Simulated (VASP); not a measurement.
# Band structure of ScAl₃, by element

ScAl₃, cubic, space group Pm3̄m (No. 221), a = 4.033 Å. Calculated in VASP with the r²SCAN functional (7 × 7 × 7 k-points). The size of the dots shows how much of each state lies on each element, as shares of the weight projected on atoms.

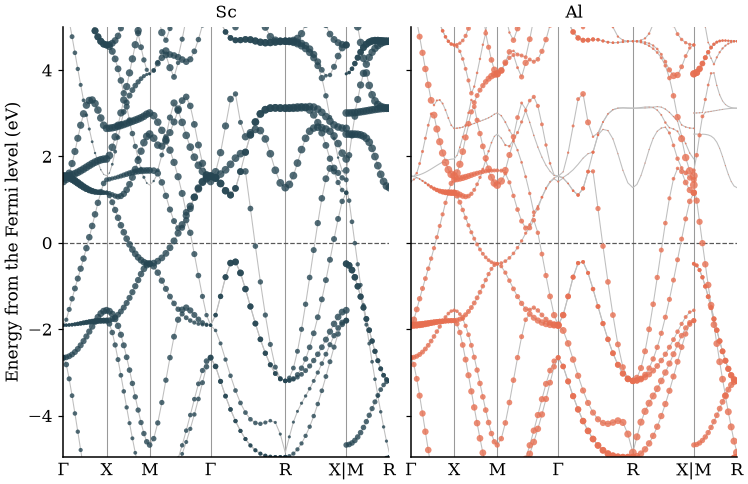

Within 0.3 eV of the Fermi level the states on these lines have 69 % of their weight on Sc and 31 % on Al.

Run time: 47 s on 4 MPI ranks of Intel Xeon 6975P-C (Granite Rapids), shared host (VASP, SCF and bands, r2SCAN, ScAl3, 4 atoms, k-mesh 7×7×7, cutoff 400 eV).
